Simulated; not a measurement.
# Molecular dynamics of GeH$_{2}$Cl$_{2}$O$_{2}$

System: GeH$_{2}$Cl$_{2}$O$_{2}$.
Method: RKS BLYP-d4/6-31G*.

The geometry comes from this level: PBE0-D4/def2-TZVP.

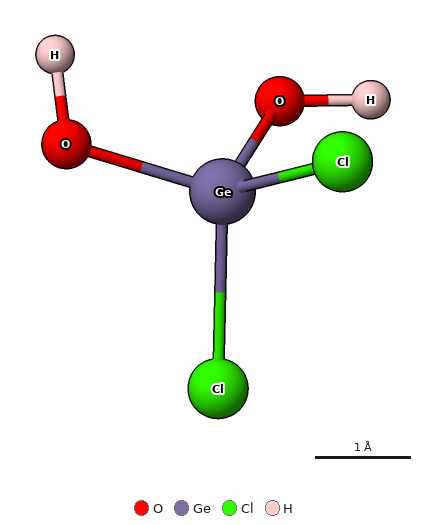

Fig. 1: The structure as given in the input (ball-and-stick view, seen at a tilt). Sticks mark near contacts. Bond lengths as drawn: Cl–Ge 2.12 to 2.13 Å, Ge–O 1.74 to 1.75 Å and H–O 0.96 Å.

### Key numbers

| quantity | value |
| --- | --- |
| outcome | finished |
| mean temperature over the second half | 1020 K |
| trajectory | 20 steps, 10 fs |
| ensemble | nvt_langevin |
| temperature in the input | 1500 K |
| time step | 0.5 fs |
| potential energy (last step) | −85685.4622 eV |
| mean-field energy (last step) | −85685.0098 eV |
| dispersion energy (last step) | −0.4524 eV |
| SCF solution under orbital rotations (last step) | stable |
| largest force (length of the vector) (last step) | 5.950 eV/Å |
| dipole moment (last step) | 2.39 D |
| hardware | 4 threads of Arm Neoverse V2, 23 GiB of memory available, shared host |
| wall time | 23 s (CPU time 85 s) |
| peak memory | 0.42 GiB |

### Remarks

So short a trajectory is not equilibrated. The logged temperature at the start can lie below the typed one, since it is counted over all degrees of freedom. The temperature stays far from the 1500 K of the thermostat over the second half: the run isn't equilibrated.

### The input
```yaml
crystal:
  periodic: [false, false, false]
  atoms:
    - {symbol: O, position_ang: [-0.910255, 0.272510, 1.132918]}
    - {symbol: Ge, position_ang: [-0.014249, -0.055823, -0.336130]}
    - {symbol: O, position_ang: [1.267134, -1.165640, 0.071004]}
    - {symbol: Cl, position_ang: [-1.192298, -0.987442, -1.826264]}
    - {symbol: Cl, position_ang: [0.724354, 1.785792, -1.119753]}
    - {symbol: H, position_ang: [-1.437481, 1.074931, 1.084794]}
    - {symbol: H, position_ang: [1.623995, -0.992329, 0.947730]}
basis:
  gaussian: {orbitals: "6-31G*"}
hamiltonian: {xc: {name: BLYP}, dispersion: d4}
md: {timestep: 0.5 fs, n_steps: 20, ensemble: nvt_langevin, temperature: 1500, initial_velocities: maxwell_boltzmann, friction: 0.01, seed: 837}
```

Launch command:
```bash
dft run in.yaml --threads 4 --pin off --events-out ev --progress --plain --max-ram 10444MiB
```

### Log
```
Functional definition: BLYP
  name "BLYP"
  cite "Becke, Phys. Rev. A 38, 3098 (1988) doi:10.1103/PhysRevA.38.3098"
  cite "Lee, Yang & Parr, Phys. Rev. B 37, 785 (1988) doi:10.1103/PhysRevB.37.785"
  parameter beta = 0.0042
  parameter a = 0.04918
  parameter b = 0.132
  parameter c = 0.2533
  parameter d = 0.349
  exchange = b88_x(beta = beta)
  correlation = lyp_c(a = a, b = b, c = c, d = d)
1175 factors; their error is unknown
mean field evaluation 1: about -85674.0348 eV, gradient 8.3e1 eV
mean field evaluation 2: about -85595.7608 eV, gradient 2.1e2 eV
mean field evaluation 4: about -85684.9567 eV, gradient 1.4e1 eV
mean field evaluation 8: about -85685.4499 eV, gradient 1.1e-1 eV
mean field evaluation 16: about -85685.4163 eV, gradient 2.8e-4 eV
mean field -85685.41633044 eV, -3148.8809704824 hartree, gradient 5.0e-5 eV, S^2 0.000000; 0 other end points of the search recorded, 0 dependent functions left out
the calculation of the forces begins
reference -85685.41666444 eV, -3148.8809827566 hartree; 42, 42 occupied and 65, 65 virtual orbitals, 1175 factors
md step     0: t =     0.00 fs  T =  1285.7 K  F+E_penalty+E_count = -85685.86980092 eV  E_kin = 1.163340 eV  (27 SCF iters)
these checks for a lower state are left out or cut short: starts, cluster_reference, orbital_swaps, neighbouring_geometries, increment
1175 factors; their error is unknown
mean field -85685.34793362 eV, -3148.8784569457 hartree, gradient 1.9e-5 eV, S^2 0.000000; 0 other end points of the search recorded, 0 dependent functions left out
[... from here on the field's lines of each further geometry are left out, up to the last ...]
md step     1: t =     0.50 fs  T =  1171.5 K  F+E_penalty+E_count = -85685.80204334 eV  E_kin = 1.060010 eV  (28 SCF iters, 3 dispersion substeps)
md step     2: t =     1.00 fs  T =  1044.6 K  F+E_penalty+E_count = -85685.67127619 eV  E_kin = 0.945158 eV  (28 SCF iters, 3 dispersion substeps)
md step     3: t =     1.50 fs  T =   979.7 K  F+E_penalty+E_count = -85685.54643652 eV  E_kin = 0.886469 eV  (28 SCF iters, 3 dispersion substeps)
md step     4: t =     2.00 fs  T =   949.1 K  F+E_penalty+E_count = -85685.49727161 eV  E_kin = 0.858741 eV  (29 SCF iters, 3 dispersion substeps)
md step     5: t =     2.50 fs  T =  1025.4 K  F+E_penalty+E_count = -85685.52511408 eV  E_kin = 0.927801 eV  (29 SCF iters, 3 dispersion substeps)
md step     6: t =     3.00 fs  T =  1063.2 K  F+E_penalty+E_count = -85685.56993765 eV  E_kin = 0.962033 eV  (29 SCF iters, 3 dispersion substeps)
md step     7: t =     3.50 fs  T =  1077.3 K  F+E_penalty+E_count = -85685.58800626 eV  E_kin = 0.974806 eV  (29 SCF iters, 3 dispersion substeps)
md step     8: t =     4.00 fs  T =  1032.1 K  F+E_penalty+E_count = -85685.56792794 eV  E_kin = 0.933857 eV  (29 SCF iters, 3 dispersion substeps)
md step     9: t =     4.50 fs  T =  1034.3 K  F+E_penalty+E_count = -85685.52026218 eV  E_kin = 0.935870 eV  (28 SCF iters, 3 dispersion substeps)
md step    10: t =     5.00 fs  T =   980.9 K  F+E_penalty+E_count = -85685.47294827 eV  E_kin = 0.887576 eV  (29 SCF iters, 3 dispersion substeps)
md step    11: t =     5.50 fs  T =  1022.3 K  F+E_penalty+E_count = -85685.44517603 eV  E_kin = 0.925025 eV  (29 SCF iters, 3 dispersion substeps)
md step    12: t =     6.00 fs  T =   969.0 K  F+E_penalty+E_count = -85685.43064924 eV  E_kin = 0.876761 eV  (29 SCF iters, 3 dispersion substeps)
md step    13: t =     6.50 fs  T =   946.7 K  F+E_penalty+E_count = -85685.40901525 eV  E_kin = 0.856626 eV  (29 SCF iters, 3 dispersion substeps)
md step    14: t =     7.00 fs  T =   947.8 K  F+E_penalty+E_count = -85685.37678897 eV  E_kin = 0.857619 eV  (28 SCF iters, 3 dispersion substeps)
md step    15: t =     7.50 fs  T =   996.6 K  F+E_penalty+E_count = -85685.35149293 eV  E_kin = 0.901724 eV  (29 SCF iters, 3 dispersion substeps)
md step    16: t =     8.00 fs  T =  1020.2 K  F+E_penalty+E_count = -85685.36165697 eV  E_kin = 0.923080 eV  (29 SCF iters, 3 dispersion substeps)
md step    17: t =     8.50 fs  T =  1086.2 K  F+E_penalty+E_count = -85685.42003734 eV  E_kin = 0.982827 eV  (29 SCF iters, 3 dispersion substeps)
md step    18: t =     9.00 fs  T =  1149.0 K  F+E_penalty+E_count = -85685.49098961 eV  E_kin = 1.039655 eV  (28 SCF iters, 3 dispersion substeps)
md step    19: t =     9.50 fs  T =  1073.6 K  F+E_penalty+E_count = -85685.50900939 eV  E_kin = 0.971457 eV  (28 SCF iters, 3 dispersion substeps)
the calculation of the forces begins
reference -85685.00983345 eV, -3148.8660319935 hartree; 42, 42 occupied and 65, 65 virtual orbitals, 1175 factors
1175 factors; their error is unknown
mean field evaluation 192: about -85685.0095 eV, gradient 1.9e-2 eV
mean field -85685.00950298 eV, -3148.8660198489 hartree, gradient 1.3e-5 eV, S^2 0.000000; 1 other end points of the search recorded, 0 dependent functions left out
the calculation of the forces begins
reference -85685.00983345 eV, -3148.8660319935 hartree; 42, 42 occupied and 65, 65 virtual orbitals, 1175 factors
md step    20: t =    10.00 fs  T =  1023.6 K  F+E_penalty+E_count = -85685.46191113 eV  E_kin = 0.926196 eV  (28 SCF iters, 3 dispersion substeps)
```

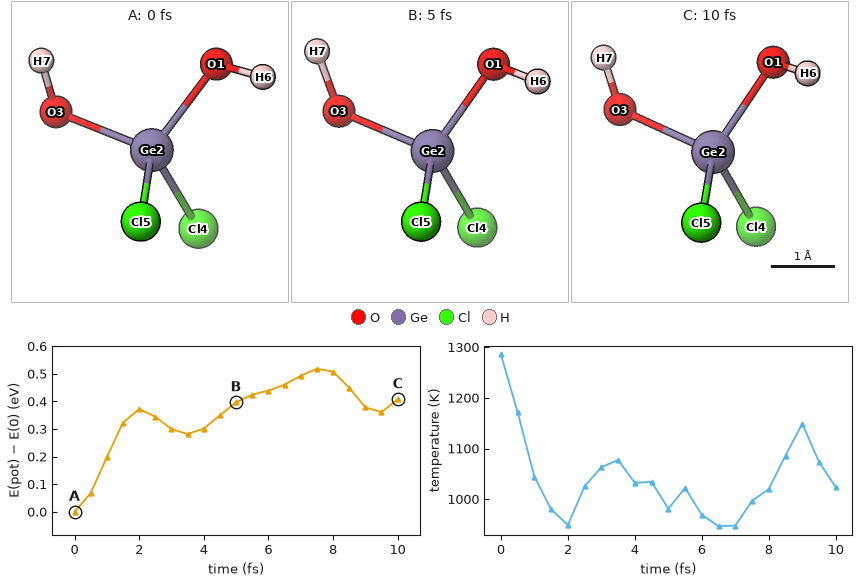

Fig. 2: Frames of the molecular dynamics (ball-and-stick, seen at a tilt) above the curves, on which the letters mark them. The trajectory kept here has 21 frames over 10 fs. The temperature starts at 1286 K, ranges from 947 to 1286 K and averages 1020 K over the second half. The potential energy ends 0.408 eV above its first value. After an unweighted best fit of the last frame on the first, the root-mean-square displacement is 0.14 Å.

```
Total energy: -85685.46224160 eV, -3148.8826576864 hartree
Atom 0 at    -0.937655     0.181757     1.123770 Å, force    -0.766993     0.596331     0.889673 eV/Å
Atom 1 at    -0.028578    -0.009083    -0.351758 Å, force     1.062471    -1.720746     0.607199 eV/Å
Atom 2 at     1.176009    -1.217770     0.141072 Å, force    -1.019353     0.053181    -5.861383 eV/Å
Atom 3 at    -1.114170    -1.058162    -1.821003 Å, force    -0.642969    -0.361810    -0.977304 eV/Å
Atom 4 at     0.711955     1.814437    -1.118213 Å, force     0.409594     1.029891    -0.391662 eV/Å
Atom 5 at    -1.228831     1.112515     1.118424 Å, force    -0.418312     0.375100     0.434566 eV/Å
Atom 6 at     1.451286    -1.295293     0.985880 Å, force     1.375562     0.028052     5.298911 eV/Å
Dipole moment:    -0.010774     0.358826     0.345827 e Å
```

### Trajectory as extended XYZ (Å, eV, eV/Å), 13 of the 21 frames kept, from step=0 to step=20
```
7
Properties=species:S:1:pos:R:3:forces:R:3 step=0 time_fs=0.0 energy=-85685.86980 temperature=1285.7
O    -0.9103    0.2725    1.1329   -0.0602  -0.6450   1.0508
Ge   -0.0142   -0.0558   -0.3361   -0.0454   0.1392  -0.0233
O     1.2671   -1.1656    0.0710    0.4714  -0.9601  -0.6770
Cl   -1.1923   -0.9874   -1.8263   -0.5308  -0.4584  -0.7122
Cl    0.7244    1.7858   -1.1198    0.3580   0.8792  -0.3945
H    -1.4375    1.0749    1.0848   -0.4971   0.8118  -0.1046
H     1.6240   -0.9923    0.9477    0.3041   0.2334   0.8608
7
Properties=species:S:1:pos:R:3:forces:R:3 step=2 time_fs=1.0 energy=-85685.67128 temperature=1044.6
O    -0.9051    0.2596    1.1255   -1.3511   1.1793   1.2192
Ge   -0.0153   -0.0511   -0.3371    0.2011  -0.0846  -0.2172
O     1.2573   -1.1657    0.0800   -0.9783  -1.4510  -4.3319
Cl   -1.1843   -0.9945   -1.8245   -0.5443  -0.4575  -0.7532
Cl    0.7217    1.7872   -1.1176    0.3820   0.9307  -0.4207
H    -1.4304    1.1156    1.0674    0.5405  -0.8719   0.0574
H     1.5973   -1.0459    0.9062    1.7500   0.7549   4.4465
7
Properties=species:S:1:pos:R:3:forces:R:3 step=3 time_fs=1.5 energy=-85685.54644 temperature=979.7
O    -0.9036    0.2532    1.1231   -1.8245   1.9169   1.2660
Ge   -0.0159   -0.0488   -0.3378    0.3074  -0.1842  -0.2661
O     1.2522   -1.1664    0.0839   -1.4050  -1.4787  -5.4906
Cl   -1.1800   -0.9978   -1.8243   -0.5527  -0.4574  -0.7754
Cl    0.7203    1.7882   -1.1164    0.3923   0.9542  -0.4320
H    -1.4277    1.1357    1.0584    0.9093  -1.5476   0.1374
H     1.5869   -1.0711    0.8997    2.1732   0.7967   5.5607
7
Properties=species:S:1:pos:R:3:forces:R:3 step=5 time_fs=2.5 energy=-85685.52511 temperature=1025.4
O    -0.9020    0.2423    1.1185   -2.4384   2.9461   1.3396
Ge   -0.0172   -0.0436   -0.3390    0.4919  -0.3624  -0.3276
O     1.2412   -1.1680    0.0899   -0.7075  -1.1944  -4.1903
Cl   -1.1712   -1.0047   -1.8240   -0.5686  -0.4530  -0.8171
Cl    0.7181    1.7910   -1.1139    0.4091   1.0038  -0.4542
H    -1.4188    1.1699    1.0384    1.3175  -2.4467   0.2946
H     1.5813   -1.1160    0.9275    1.4959   0.5066   4.1549
7
Properties=species:S:1:pos:R:3:forces:R:3 step=7 time_fs=3.5 energy=-85685.58801 temperature=1077.3
O    -0.9023    0.2315    1.1148   -2.6545   3.3759   1.3854
Ge   -0.0181   -0.0384   -0.3396    0.6118  -0.5071  -0.3502
O     1.2291   -1.1700    0.0944    0.9005  -1.1077  -0.7353
Cl   -1.1623   -1.0118   -1.8233   -0.5835  -0.4461  -0.8559
Cl    0.7159    1.7938   -1.1116    0.4212   1.0561  -0.4724
H    -1.4013    1.1831    1.0204    1.3415  -2.7338   0.4343
H     1.5906   -1.1559    0.9905   -0.0370   0.3627   0.5942
7
Properties=species:S:1:pos:R:3:forces:R:3 step=8 time_fs=4.0 energy=-85685.56793 temperature=1032.1
O    -0.9030    0.2268    1.1136   -2.6375   3.3952   1.4070
Ge   -0.0189   -0.0356   -0.3398    0.6733  -0.5933  -0.3448
O     1.2235   -1.1715    0.0965    1.5403  -1.1605   0.6503
Cl   -1.1581   -1.0153   -1.8231   -0.5881  -0.4407  -0.8696
Cl    0.7146    1.7952   -1.1108    0.4257   1.0813  -0.4790
H    -1.3873    1.1822    1.0156    1.2399  -2.6819   0.4836
H     1.5976   -1.1741    1.0251   -0.6536   0.3999  -0.8475
7
Properties=species:S:1:pos:R:3:forces:R:3 step=10 time_fs=5.0 energy=-85685.47295 temperature=980.9
O    -0.9063    0.2181    1.1105   -2.3580   2.9340   1.4622
Ge   -0.0209   -0.0303   -0.3411    0.8039  -0.7749  -0.3016
O     1.2119   -1.1761    0.1001    2.3464  -1.3236   2.3361
Cl   -1.1505   -1.0229   -1.8224   -0.5986  -0.4304  -0.8988
Cl    0.7133    1.7983   -1.1092    0.4286   1.1179  -0.4858
H    -1.3576    1.1595    1.0119    0.8182  -2.0829   0.5290
H     1.6119   -1.2093    1.0838   -1.4405   0.5598  -2.6411
7
Properties=species:S:1:pos:R:3:forces:R:3 step=12 time_fs=6.0 energy=-85685.43065 temperature=969.0
O    -0.9124    0.2120    1.1095   -1.4405   1.2125   1.4800
Ge   -0.0230   -0.0251   -0.3431    0.9368  -1.0285  -0.1452
O     1.2017   -1.1827    0.1051    2.5436  -1.4088   2.7799
Cl   -1.1431   -1.0302   -1.8211   -0.6165  -0.4225  -0.9314
Cl    0.7126    1.8010   -1.1080    0.4295   1.1439  -0.4836
H    -1.3164    1.1106    1.0148   -0.1653  -0.2262   0.4865
H     1.6086   -1.2479    1.1132   -1.6877   0.7296  -3.1862
7
Properties=species:S:1:pos:R:3:forces:R:3 step=13 time_fs=6.5 energy=-85685.40901 temperature=946.7
O    -0.9156    0.2094    1.1101   -0.7607  -0.1877   1.5029
Ge   -0.0239   -0.0227   -0.3441    0.9851  -1.1627  -0.0489
O     1.1970   -1.1865    0.1082    2.4842  -1.4008   2.6990
Cl   -1.1393   -1.0338   -1.8204   -0.6257  -0.4171  -0.9446
Cl    0.7123    1.8020   -1.1076    0.4304   1.1537  -0.4797
H    -1.2951    1.0832    1.0207   -0.8467   1.2291   0.4154
H     1.5990   -1.2648    1.1149   -1.6665   0.7855  -3.1440
7
Properties=species:S:1:pos:R:3:forces:R:3 step=15 time_fs=7.5 energy=-85685.35149 temperature=996.6
O    -0.9225    0.2027    1.1134    0.5588  -3.2230   1.4780
Ge   -0.0254   -0.0181   -0.3460    1.0527  -1.4255   0.1647
O     1.1894   -1.1948    0.1165    2.0604  -1.2344   1.9333
Cl   -1.1320   -1.0409   -1.8196   -0.6349  -0.3995  -0.9573
Cl    0.7122    1.8045   -1.1082    0.4278   1.1512  -0.4612
H    -1.2551    1.0420    1.0429   -2.1027   4.3309   0.2881
H     1.5669   -1.2901    1.0962   -1.3619   0.8003  -2.4456
7
Properties=species:S:1:pos:R:3:forces:R:3 step=17 time_fs=8.5 energy=-85685.42004 temperature=1086.2
O    -0.9285    0.1954    1.1178    0.8398  -4.0571   1.2326
Ge   -0.0268   -0.0139   -0.3482    1.1060  -1.6340   0.3684
O     1.1836   -1.2040    0.1274    1.0605  -0.7940  -0.2354
Cl   -1.1240   -1.0479   -1.8193   -0.6454  -0.3869  -0.9713
Cl    0.7120    1.8078   -1.1113    0.4231   1.1204  -0.4353
H    -1.2318    1.0362    1.0699   -2.2635   5.1614   0.3587
H     1.5206   -1.2980    1.0509   -0.5205   0.5901  -0.3177
7
Properties=species:S:1:pos:R:3:forces:R:3 step=18 time_fs=9.0 energy=-85685.49099 temperature=1149.0
O    -0.9316    0.1911    1.1201    0.4121  -2.9241   1.0554
Ge   -0.0276   -0.0120   -0.3496    1.1105  -1.7063   0.4717
O     1.1813   -1.2090    0.1326    0.3221  -0.4785  -2.0554
Cl   -1.1205   -1.0513   -1.8198   -0.6474  -0.3799  -0.9759
Cl    0.7115    1.8097   -1.1133    0.4222   1.0992  -0.4232
H    -1.2279    1.0522    1.0853   -1.7533   3.9934   0.4372
H     1.4943   -1.2989    1.0241    0.1337   0.3963   1.4903
7
Properties=species:S:1:pos:R:3:forces:R:3 step=20 time_fs=10.0 energy=-85685.46191 temperature=1023.6
O    -0.9377    0.1818    1.1238   -0.7670   0.5963   0.8897
Ge   -0.0286   -0.0091   -0.3518    1.0625  -1.7207   0.6072
O     1.1760   -1.2178    0.1411   -1.0194   0.0532  -5.8614
Cl   -1.1142   -1.0582   -1.8210   -0.6430  -0.3618  -0.9773
Cl    0.7120    1.8144   -1.1182    0.4096   1.0299  -0.3917
H    -1.2288    1.1125    1.1184   -0.4183   0.3751   0.4346
H     1.4513   -1.2953    0.9859    1.3756   0.0281   5.2989
```
